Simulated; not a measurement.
# CH4BF2Sb: reading failed and doubtful runs

Aim: try 3 inputs for CH4BF2Sb as typed, read how each ends, and find what has to change.

The runs use an electronic-structure code, Gaussian basis; the settings change from run to run.

1 further run of the same task is left out (for a known fault of the program). Runs told in other sessions of the task aren't counted.

### 1 The relaxed structure

An earlier PBE0-D4 in a triple-zeta def2 set relaxation fixed the geometry. Sb takes a core potential in def2 sets; no spin-orbit term is included.

SMILES `C[BH][Sb]([F])[F]`, 9 atoms, charge 0, spin multiplicity 1.

Atoms are counted from 1 here; the program's logs count them from 0.

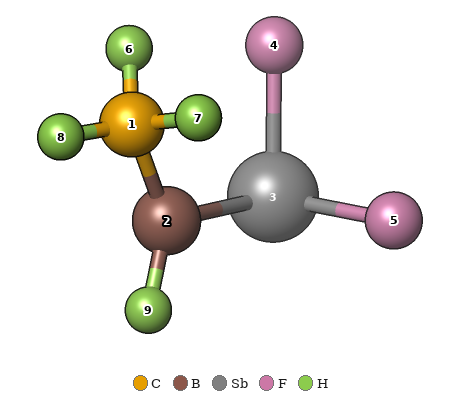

The geometry (carbon amber, boron brown, antimony grey, fluorine pink, hydrogen green); atoms are numbered from 1 in the order of the file.

### 2 Attempt 1

in.yaml reads:

```yaml
crystal:
  periodic: [false, false, false]
  atoms:
    - {symbol: C, position_ang: [-1.187317, -0.372569, 0.482356]}
    - {symbol: B, position_ang: [0.409306, -0.272661, 0.641487]}
    - {symbol: Sb, position_ang: [1.795267, 0.121250, -1.205991]}
    - {symbol: F, position_ang: [0.575015, -0.208339, -2.366304]}
    - {symbol: F, position_ang: [1.666260, 1.762482, -1.150583]}
    - {symbol: H, position_ang: [-1.344653, -0.765021, -0.486862]}
    - {symbol: H, position_ang: [-1.523115, 0.521638, 0.375066]}
    - {symbol: H, position_ang: [-1.760948, -0.814568, 1.113283]}
    - {symbol: H, position_ang: [1.113718, 0.059716, 1.834492]}
basis:
  gaussian: {orbitals: def2-mTZVP, nuclear_model: gaussian}
magnetization: {spin_polarized: true, initial_magnetization: 1}
hamiltonian: {xc: {name: wB97X-V}}
```

Started as:

```bash
$ dft run in.yaml --threads 4 --pin off --events-out ev --progress --plain --max-ram 10444MiB
```

Standard output:

```text
Error: a molecule whose nuclei and cores have a total charge of 56 cannot have a net charge of 0 together with 1 unpaired electrons
```

It took 0.05 s on 4 threads of INTEL XEON PLATINUM 8581C at 2.10GHz, shared host.

What is wrong: The program refused the input. The number of unpaired electrons doesn't fit the electron count. Its coordinates are also moved off the relaxed structure (shortest distance 0.96 Å, against 1.09 Å), and have to be restored too. Fix: make charge and initial_magnetization agree: an even electron count takes an even number of unpaired electrons.

### 3 Attempt 2

in.yaml reads:

```yaml
crystal:
  periodic: [false, false, false]
  atoms:
    - {symbol: C, position_ang: [-1.207322, -0.395347, 0.497401]}
    - {symbol: B, position_ang: [0.467871, -0.206329, 0.850486]}
    - {symbol: Sb, position_ang: [2.175818, -0.105907, -1.059463]}
    - {symbol: F, position_ang: [0.682358, -0.414476, -2.573653]}
    - {symbol: F, position_ang: [1.983866, 2.038273, -1.035339]}
    - {symbol: H, position_ang: [-1.472801, -0.952476, -0.556622]}
    - {symbol: H, position_ang: [-1.563382, 0.783175, 0.349104]}
    - {symbol: H, position_ang: [-1.884615, -0.833552, 1.417134]}
    - {symbol: H, position_ang: [0.917329, 0.035007, 2.091801]}
basis:
  gaussian: {orbitals: def2-mTZVPP, final_grid: {core_spheres: 1, valence_spheres: 1, degree: 5}}
hamiltonian: {xc: {name: wB97M-V}}
scf: {lower_state_search: off}
```

Launched as before.

Standard output:

```text
Functional definition: wB97M-V
  name "wB97M-V"
  cite "Mardirossian & Head-Gordon, J. Chem. Phys. 144, 214110 (2016) doi:10.1063/1.4952647"
  cite "Becke, J. Chem. Phys. 107, 8554 (1997) doi:10.1063/1.475007"
  cite "Vydrov & Van Voorhis, J. Chem. Phys. 133, 244103 (2010) doi:10.1063/1.3521275"
  # Of w^i u^j: cxij and so on, Table III.
  parameter omega = 0.3/bohr
  parameter cx = 0.15
  parameter cx01 = 1.007
  parameter cx10 = 0.259
  parameter css00 = 0.443
  parameter css04 = -1.437
  parameter css10 = -4.535
  parameter css20 = -3.390
  parameter css43 = 4.278
  parameter cos00 = 1.000
  parameter cos10 = 1.358
  parameter cos20 = 2.924
  parameter cos21 = -8.812
  parameter cos60 = -1.390
  parameter cos61 = 9.142
  parameter b = 6.0
  parameter c = 0.01
  gx(w, u) = 1 - cx + cx01*u + cx10*w
  gss(w, u) = css00 + css04*u^4 + css10*w + css20*w^2 + css43*w^4*u^3
  gos(w, u) = cos00 + cos10*w + (cos20 + cos21*u)*w^2 + (cos60 + cos61*u)*w^6
  exchange = spin_sum(e_x_unif_sr(omega)*gx(b97_w, b97_u_x)) + cx*exact_x_sr(omega) + exact_x_lr(omega)
  correlation = spin_sum(e_c_pw_mod_same_spin*gss(b97_w, b97_u_same))
      + integral(e_c_pw_mod_opposite_spin*gos(b97_w_opposite, b97_u_opposite)) + vv10(b, c)
these checks for a lower state are left out or cut short: stability, starts, cluster_reference, orbital_swaps, neighbouring_geometries, increment
1276 factors; their error is unknown
320 factors; integrals over basis functions are off by at most 1.0e-5 eV
mean field evaluation 1: about -13741.1567 eV, gradient 5.9e1 eV
mean field evaluation 2: about -13733.4342 eV, gradient 9.7e1 eV
mean field evaluation 4: about -13747.9366 eV, gradient 3.0e0 eV
mean field evaluation 8: about -13736.1022 eV, gradient 1.4e1 eV
mean field evaluation 16: about -13736.5349 eV, gradient 1.2e-2 eV
mean field -13736.53489649 eV, -504.8083464882 hartree, gradient 5.8e-6 eV, S^2 0.000000; 0 other end points of the search recorded, 0 dependent functions left out
reference -13736.53503471 eV, -504.8083515677 hartree; 28, 28 occupied and 114, 114 virtual orbitals, 1276 factors
Total energy: -13736.53503471 eV, -504.8083515677 hartree
Checks for a lower state left out: stability, starts, cluster_reference, orbital_swaps, neighbouring_geometries, increment
```

It took 3.7 s on 4 threads of INTEL XEON PLATINUM 8581C at 2.10GHz, shared host.

**Diagnosis.** The run converged, but a converged run isn't a right one. The integration grid is far too coarse. Its coordinates are also moved off the relaxed structure (shortest distance 1.22 Å, against 1.09 Å), and have to be restored too. Its energy carries the error of the grid. Fix: drop final_grid and take the default grid.

### 4 Attempt 3

in.yaml reads:

```yaml
crystal:
  periodic: [false, false, false]
  atoms:
    - {symbol: C, position_ang: [-1.077966, -0.352989, 0.444108]}
    - {symbol: B, position_ang: [0.417742, -0.184223, 0.759362]}
    - {symbol: Sb, position_ang: [1.942695, -0.094559, -0.945949]}
    - {symbol: D, position_ang: [0.609249, -0.370068, -2.297905]}
    - {symbol: F, position_ang: [1.771309, 1.819886, -0.924410]}
    - {symbol: H, position_ang: [-1.315001, -0.850425, -0.496984]}
    - {symbol: H, position_ang: [-1.395877, 0.699263, 0.311700]}
    - {symbol: H, position_ang: [-1.682692, -0.744243, 1.265298]}
    - {symbol: H, position_ang: [0.819044, 0.031256, 1.867679]}
basis:
  gaussian: {orbitals: def2-TZVPD}
hamiltonian: {xc: {name: HF}}
output: {forces: true}
```

Same command.

Standard output:

```text
Error: YAML parse error: error: line 7 column 16: `D` is not an element symbol (H … Og, case-exact)
 --> <input>:7:16
  |
5 |     - {symbol: B, position_ang: [0.417742, -0.184223, 0.759362]}
6 |     - {symbol: Sb, position_ang: [1.942695, -0.094559, -0.945949]}
7 |     - {symbol: D, position_ang: [0.609249, -0.370068, -2.297905]}
  |                ^ `D` is not an element symbol (H … Og, case-exact)
8 |     - {symbol: F, position_ang: [1.771309, 1.819886, -0.924410]}
9 |     - {symbol: H, position_ang: [-1.315001, -0.850425, -0.496984]}
  |
```

It took 0.05 s on 4 threads of INTEL XEON PLATINUM 8581C at 2.10GHz, shared host.

Diagnosis: The program refused the input. An element symbol is wrong. To mend it, correct the symbol.

### 5 Summary

```csv
attempt,level,ended,cause,time
1,wB97X-V/def2-mTZVP,refused,the number of unpaired electrons doesn't fit the electron count,0.05 s
2,wB97M-V/def2-mTZVPP,converged,the integration grid is far too coarse,3.7 s
3,HF/def2-TZVPD,refused,an element symbol is wrong,0.05 s
```

2 refused, 1 converged. A refusal costs next to no computing time. The dangerous case is the input that converges on a wrong geometry, charge, spin, basis or grid: often only a look at the input shows it.

Hardware used for the timed run behind this: 4 threads of Intel Xeon Platinum 8581C. The machine was shared, and the program was a development build.
